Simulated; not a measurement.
# Zr6CoBi2: densities and their differences

For Zr6CoBi2 at its listed geometry, this session asks how the density differs from that of free atoms, which states sit where, how the density follows a moved atom, how the functional moves the density and where an added electron goes.

Method: DFT PBEsol, scalar-relativistic, plane waves, PAW.

## Step 1: The structure to begin with

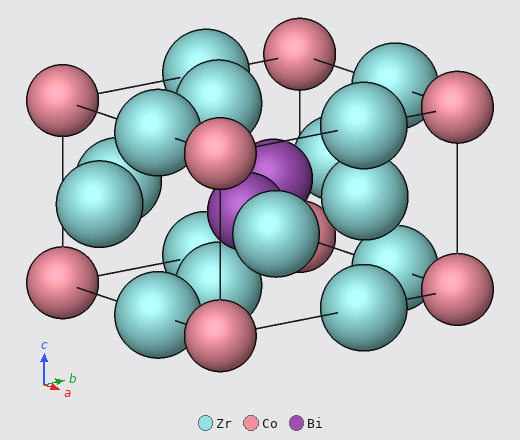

Start, viewed slightly off an axis; zirconium light teal, cobalt pink, bismuth purple. Atoms on the faces are drawn again on the opposite ones.

Coordinates:

```
CELL_PARAMETERS angstrom
7.91010 0.00000 0.00000
-3.95505 6.85035 0.00000
0.00000 0.00000 3.66481
ATOMIC_POSITIONS crystal
Zr 0.23484 0.00000 0.50000
Zr 0.00000 0.23484 0.50000
Zr 0.76516 0.76516 0.50000
Zr 0.60524 0.00000 0.00000
Zr 0.00000 0.60524 0.00000
Zr 0.39476 0.39476 0.00000
Co 0.00000 0.00000 0.00000
Bi 0.33333 0.66667 0.50000
Bi 0.66667 0.33333 0.50000
```

The structure comes from the Materials Project (structure only).

## Step 2: The base run

input.yaml reads:

```yaml
crystal:
  lattice:
    - [7.9100993192, 0.0, 0.0]
    - [-3.9550496596, 6.8503469569, 0.0]
    - [0.0, 0.0, 3.66480779]
  atoms:
    - { symbol: Zr, position: [0.23483788, 0.0, 0.5] }
    - { symbol: Zr, position: [0.0, 0.23483788, 0.5] }
    - { symbol: Zr, position: [0.76516212, 0.76516212, 0.5] }
    - { symbol: Zr, position: [0.60524183, 0.0, 0.0] }
    - { symbol: Zr, position: [0.0, 0.60524183, 0.0] }
    - { symbol: Zr, position: [0.39475817, 0.39475817, 0.0] }
    - { symbol: Co, position: [0.0, 0.0, 0.0] }
    - { symbol: Bi, position: [0.33333333, 0.66666667, 0.5] }
    - { symbol: Bi, position: [0.66666667, 0.33333333, 0.5] }
basis:
  ecutwfc: 500
  fft_grid_basis: typed
kpoints:
  mp_grid: { grid: [6, 6, 10] }
hamiltonian:
  xc: pbesol
  pseudopotentials: { kind: paw }
scf:
  occupations: { method: gaussian, width: 0.05 }
output:
  forces: true
  stress: true
  eigenvalues: true
  bader: true
  write_density: true
  volumetric_format: npy
  elf: true
```

The run is started by

```console
$ dft run input.yaml --threads 2 --pin off --max-ram 4096MiB --backend cpu --events-out ev --progress --plain --runs-dir out
```

Log, shortened:

```text
Warning: RAYON_NUM_THREADS=2 ignored (pool sized by the plan → 2); use --threads N
[...]
Pseudopotentials: kind: paw
Pseudopotential: Zr, paw, valence charge 12, recommended cutoff 420 eV (normal), Zr.paw
Pseudopotential: Co, paw, valence charge 17, recommended cutoff 420 eV (normal), Co.paw
Pseudopotential: Bi, paw, valence charge 15, recommended cutoff 420 eV (normal), Bi.paw
Functional definition: PBEsol
[...]
Crystal: 9 atoms, lattice volume = 198.585 Å³
Basis set: ecut = 500 eV, 5059 PW (Γ), exchange–correlation on 120×120×54 points (8 copies of the dense FFT grid, shifted against one another)
Bands: 72, of which v1, the nominal top of the filled ones, is band 60 counted from 1 (59 counted from 0)
Symmetry: 12 space group operations
Space group: P-62m (ITA 189), of the structure as read, at distance tolerance 5.8e-5 Å
k-points: 42 of 360 (time reversal used)
[...]
SCF iter   1: F=—  HF=-54352.579522 eV  |F-HF|=—  |Δ(HF+E_count)|=         —  Δρ=2.05e-2  dr2=7.68e-1  ethr=1.77e-3  ⟨swp⟩=6.0  Hψ=10281  notcnv=0  defer=14
[...]
SCF iter   8: F=-54352.536571 eV  HF=-54352.536571 eV  |F-HF|=2.31e-8  |Δ(HF+E_count)|=   5.98e-8  Δρ=4.83e-6  dr2=4.64e-8  ethr=8.40e-11  ⟨swp⟩=10.4  Hψ=13406  notcnv=0
[...]
SCF converged after 8 iterations
Free energy (F): -54352.536571 eV
[...]
E sigma→0 (E₀):  -54352.531288 eV
Entropy (-TS):   -0.010566 eV (-1.174 meV/atom)
Fermi energy:    14.496040 eV
[...]
--- Forces (eV/Å), atoms counted from 1 ---
  atom   1  Zr    -0.04270277     0.00000000    -0.00000000
  atom   2  Zr     0.02135139    -0.03698169    -0.00000000
  atom   3  Zr     0.02135139     0.03698169    -0.00000000
  atom   4  Zr     0.08930701    -0.00000000    -0.00000000
  atom   5  Zr    -0.04465350     0.07734214     0.00000000
  atom   6  Zr    -0.04465350    -0.07734214     0.00000000
  atom   7  Co    -0.00000000     0.00000000     0.00000000
  atom   8  Bi    -0.00000000    -0.00000000     0.00000000
[...]
--- Stress (GPa, compression-positive) ---
       -3.243453       0.000000       0.000000
        0.000000      -3.243453       0.000000
        0.000000       0.000000      -4.048366
  P = ⅓ Tr σ = -3.5118 GPa (-35.118 kbar)
--- Band table (eV; the first three rows and the last of 42) ---
[...]
--- Bader charges: 9 sites ---
  site symbol  charge [e]  shift [e]
     0     Zr      0.8169     0.0004
     1     Zr      0.8169     0.0004
     2     Zr      0.8169     0.0004
     3     Zr      0.7924     0.0000
     4     Zr      0.7925     0.0000
     5     Zr      0.7924     0.0000
     6     Co     -1.8981     0.0011
     7     Bi     -1.4649     0.0000
     8     Bi     -1.4649     0.0000
  estimated error of the sums over rays = 6.7e-4 e
```

It took 2.2 min on 2 threads of Arm Neoverse N1, shared host; peak memory 0.88 GiB.

## Step 3: Density, ELF and deformation density

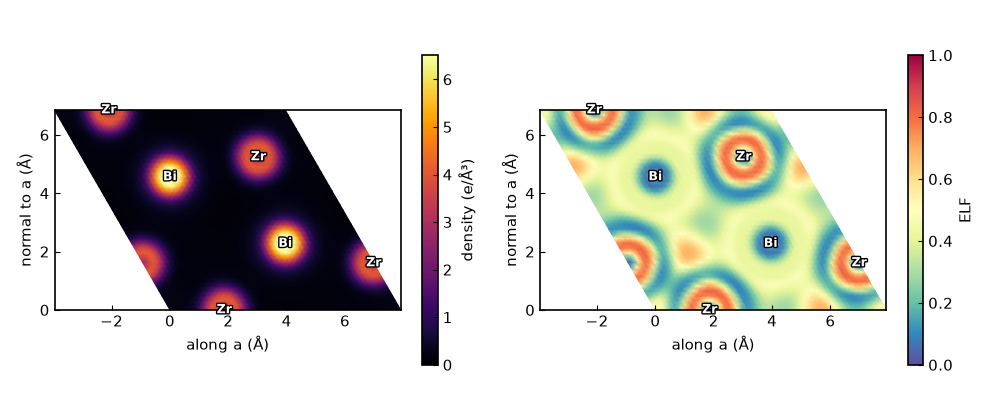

Density (left) and ELF (right) in a lattice plane of the grid's cell (edges 7.91 and 7.91 Å, at 0.500 of the third edge), which holds Zr and Bi. Only atoms in the plane are labelled; the density scale stops at 6.51 e/Å³. Both are smooth fields of the valence electrons: close to the nuclei they are not physical.

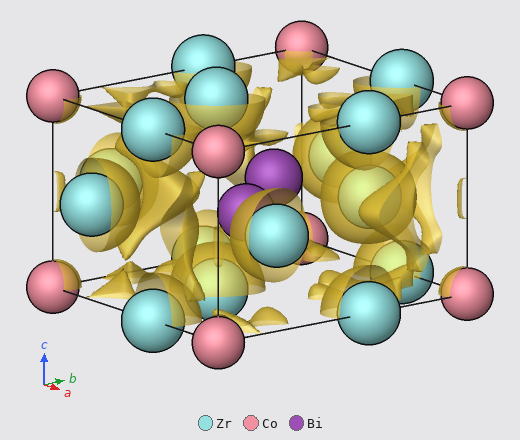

Surface of ELF = 0.50, drawn in one cell.

The highest ELF values outside the cores: 0.70 between the atoms, 2.0 Å from Zr; 0.56 beside Co, off the lines to its neighbours, 1.6 Å from Co; 0.49 beside Bi, off the lines to its neighbours, 1.5 Å from Bi.

The reference for the deformation density is the superposition of neutral spherical atoms (taken from a run stopped after its first cycle, not shown).

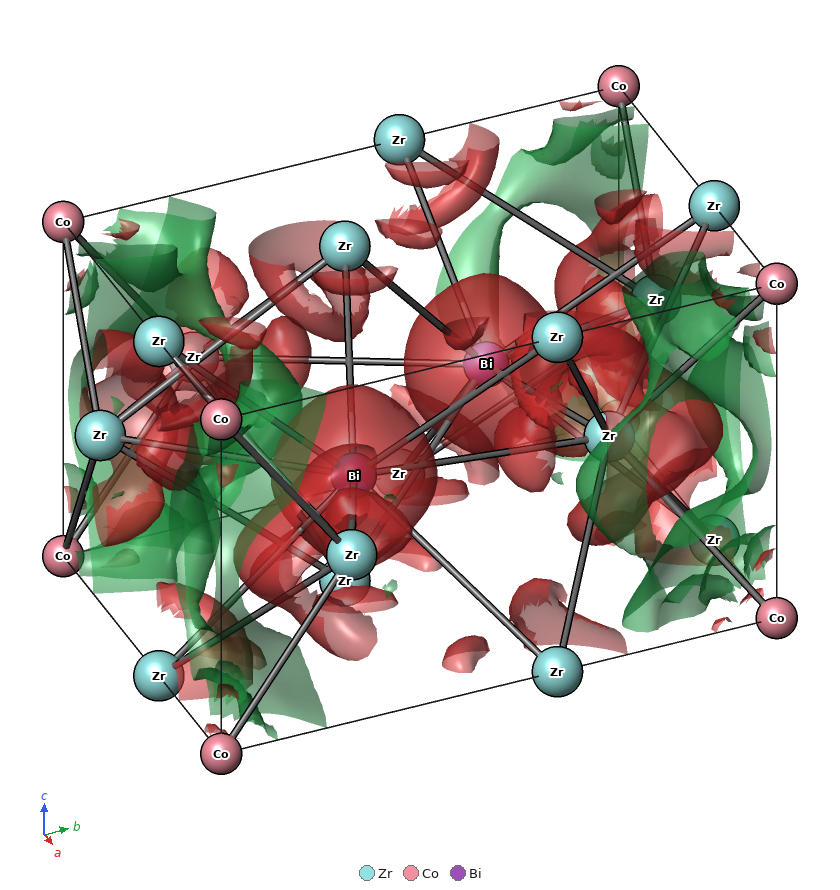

Deformation density (self-consistent density less superposed neutral spherical atoms): green surfaces at +0.03 and red ones at −0.03 e/Å³, in the conventional cell seen slightly off an axis (the regions close to the nuclei are left out).

*What does the deformation density say about the bonding?*

- Co–Zr (2.61 Å): Δρ is +0.04 e/Å³ at the midpoint.
- Bi–Zr (3.04 Å): Δρ is +0.01 e/Å³ at the midpoint.
- Zr–Zr (3.22 Å): Δρ is about zero at the midpoint.
- Outside the cores the largest gain is 0.07 e/Å³, at the edge of the Co core regions, and the largest loss 0.05 e/Å³, at the edge of the Zr core regions.
- The rearranged charge, half the integral of |Δρ|, is about 0.19 e an atom.
- Bader charges: Zr +0.80, Co −1.90 and Bi −1.47 e.

## Step 4: Energy-resolved densities and projections

The windows are set from the levels of the base run, in eV from its Fermi level.

Edit input.yaml of step 2 so:

```diff
@@ -25,9 +25,28 @@
   occupations: { method: gaussian, width: 0.05 }
+  n_extra_bands: 9
 output:
   forces: true
-  stress: true
+  stress: false
   eigenvalues: true
-  bader: true
-  write_density: true
+  bader: false
+  write_density: false
   volumetric_format: npy
-  elf: true
+  band_densities:
+    - { e_range: [-0.25, 0.25] }
+    - { e_range: [-1.2, 0.0] }
+    - { e_range: [0.0, 1.2] }
+    - { e_range: [-5.56, -3.69] }
+    - { e_range: [-3.69, -1.85] }
+    - { e_range: [-12.08, -10.73] }
+    - { e_range: [-22.64, -22.47] }
+  dos:
+    e_range: [-30, 8]
+    de: 0.02
+    method: { smearing: { sigma: 0.03, scheme: gaussian } }
+    projected: { site_lists: { Bi: [Bi], Co: [Co], Zr: [Zr] } }
+checkpoint:
+  read: start.run
+  write: ck
+  compress: false
+  write_wavefunctions: false
+  write_every: 100000
```

The run is started by

```console
$ dft run input.yaml --threads 2 --pin off --max-ram 4096MiB --backend cpu --events-out ev --progress --plain --runs-dir out
```

Log, shortened:

```text
Warning: RAYON_NUM_THREADS=2 ignored (pool sized by the plan → 2); use --threads N
scf.n_extra_bands = 9 over 60 filled bands (N_el = 119.0): the run solves 69 bands
[...]
[... 5 set-up lines as earlier in the session ...]
[...]
Crystal: 9 atoms, lattice volume = 198.585 Å³
Basis set: ecut = 500 eV, 5059 PW (Γ), exchange–correlation on 120×120×54 points (8 copies of the dense FFT grid, shifted against one another)
Bands: 69, of which v1, the nominal top of the filled ones, is band 60 counted from 1 (59 counted from 0)
[... 2 set-up lines as earlier in the session ...]
[...]
  atom   4  Zr     0.08935444    -0.00000000    -0.00000000
  atom   5  Zr    -0.04467722     0.07738322     0.00000000
  atom   6  Zr    -0.04467722    -0.07738322     0.00000000
  atom   7  Co    -0.00000000     0.00000000     0.00000000
  atom   8  Bi    -0.00000000    -0.00000000     0.00000000
[...]
--- Band table (eV; the first three rows and the last of 42) ---
[...]
--- Band densities, each state counted as filled ---
  window                                       electrons  max residual (eV)  cut levels
  e_range: [-0.25, 0.25]                        3.827778             2.5e-4           0
  e_range: [-1.2, 0]                           12.494444             3.3e-6           0
  e_range: [0, 1.2]                             8.861111             5.0e-6           0
  e_range: [-5.56, -3.69]                       6.072222             2.3e-6           0
  e_range: [-3.69, -1.85]                      15.894444             2.3e-6           0
  e_range: [-12.08, -10.73]                     4.000000             1.3e-6           0
  e_range: [-22.64, -22.47]                    20.000000             2.7e-7           0
```

It took 2.7 min on 2 threads of Arm Neoverse N1, shared host; peak memory 1 GiB.

```
window (eV from the Fermi level)                                        what it holds  electrons a cell                        main Löwdin character
             −22.64 to −22.47 eV  a separate group of bands (semicore or deep states)             20.00                            Bi 5d (over 95 %)
               −12.1 to −10.7 eV                            a separate group of bands              4.00  Bi 6s (75 %), Zr 5s (10 %) and Zr 4d (10 %)
                 −5.6 to −3.7 eV         the lower third of the occupied valence band              6.07  Bi 6p (45 %), Zr 5s (25 %) and Zr 4d (25 %)
                 −3.7 to −1.9 eV        the middle third of the occupied valence band             15.89  Zr 4d (35 %), Co 3d (35 %) and Bi 6p (20 %)
                  −1.2 to 0.0 eV         the filled states just under the Fermi level             12.49                Zr 4d (75 %) and Co 3d (10 %)
               −0.25 to +0.25 eV                        the states at the Fermi level              3.83                Zr 4d (80 %) and Co 3d (15 %)
                  0.0 to +1.2 eV           the empty states just over the Fermi level              8.86                Zr 4d (85 %) and Co 3d (10 %)
```

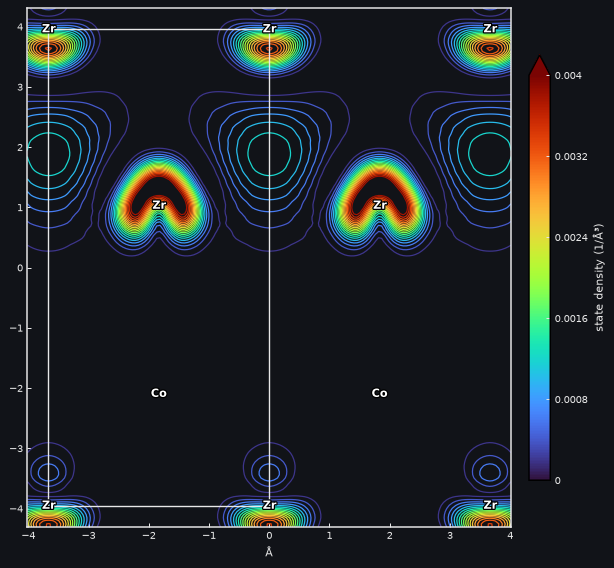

Density of the Kohn–Sham states from −12.1 to −10.7 eV about the Fermi level (a separate group of bands), scaled to one electron a cell: a map on the (11̄0) plane of the conventional cell.

*Describe these states.*

- Löwdin projections on the PAW files' atomic orbitals give Bi 6s (75 %), Zr 5s (10 %) and Zr 4d (10 %).
- In space (atomic cells sized by Bader volumes) the density divides as Bi about 90 %, Zr about 10 % and Co little.
- It nearly vanishes midway along Co–Zr contacts.
- The group holds 4 electrons' worth of states (spin counted) in the cell of the calculation (9 atoms).

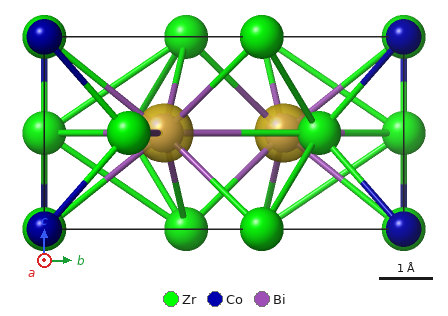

Density of the Kohn–Sham states from −22.64 to −22.47 eV about the Fermi level (a separate group of bands (semicore or deep states)), scaled to one electron a cell: yellow surface at 0.2 1/Å³, in the conventional cell seen along the a axis.

*Describe these states.*

Löwdin projections on the PAW files' atomic orbitals give Bi 5d (over 95 %).
In space (atomic cells sized by Bader volumes) the density divides as Bi over 95 %, Zr little and Co little.
It nearly vanishes midway along Co–Zr contacts.
It nearly vanishes midway along Bi–Zr contacts.
The group holds 20 electrons' worth of states (spin counted) in the cell of the calculation (9 atoms).
The states are tightly held on the atoms.

## Step 5: Moving Bi8 by 0.10 Å

The shift is (0.000, 0.000, 0.100) Å; all periodic copies of the atom move with it.

Edit input.yaml of step 2 so:

```diff
@@ -13,3 +13,3 @@
     - { symbol: Co, position: [0.0, 0.0, 0.0] }
-    - { symbol: Bi, position: [0.33333333, 0.66666667, 0.5] }
+    - { symbol: Bi, position: [0.33333333, 0.66666667, 0.5272865606] }
     - { symbol: Bi, position: [0.66666667, 0.33333333, 0.5] }
@@ -32,2 +32 @@
   volumetric_format: npy
-  elf: true
```

The run is started by

```console
$ dft run input.yaml --threads 2 --pin off --max-ram 4096MiB --backend cpu --events-out ev --progress --plain --runs-dir out
```

Log, shortened:

```text
Warning: RAYON_NUM_THREADS=2 ignored (pool sized by the plan → 2); use --threads N
[...]
[... 5 set-up lines as earlier in the session ...]
[...]
Crystal: 9 atoms, lattice volume = 198.585 Å³
Basis set: ecut = 500 eV, 5059 PW (Γ), exchange–correlation on 120×120×54 points (8 copies of the dense FFT grid, shifted against one another)
Bands: 72, of which v1, the nominal top of the filled ones, is band 60 counted from 1 (59 counted from 0)
Symmetry: 3 space group operations
Space group: P3 (ITA 143), of the structure as read, at distance tolerance 5.8e-5 Å
k-points: 72 of 360 (time reversal used)
[...]
  atom   3  Zr     0.01648978     0.03625960    -0.00021246
  atom   4  Zr     0.10236397     0.03591751     0.21238383
  atom   5  Zr    -0.08228746     0.07069104     0.21238383
  atom   6  Zr    -0.02007651    -0.10660855     0.21238383
  atom   7  Co    -0.00000000     0.00000000    -0.00448268
  atom   8  Bi    -0.00000000    -0.00000000    -0.64636134
[...]
--- Stress (GPa, compression-positive) ---
       -3.156788      -0.000000      -0.000000
        0.000000      -3.156788      -0.000000
       -0.000000      -0.000000      -4.021826
  P = ⅓ Tr σ = -3.4451 GPa (-34.451 kbar)
--- Band table (eV; the first three rows and the last of 72) ---
[...]
--- Bader charges: 9 sites ---
  site symbol  charge [e]  shift [e]
     0     Zr      0.8166     0.0004
     1     Zr      0.8167     0.0004
     2     Zr      0.8166     0.0004
     3     Zr      0.7919     0.0000
     4     Zr      0.7920     0.0000
     5     Zr      0.7919     0.0000
     6     Co     -1.8978     0.0011
     7     Bi     -1.4633     0.0000
     8     Bi     -1.4646     0.0000
  estimated error of the sums over rays = 7.3e-4 e
```

Run time: 2.7 min. Hardware: 2 threads of Arm Neoverse N1, shared host; peak memory 1.2 GiB.

(Part 1 of 2 ends here.)
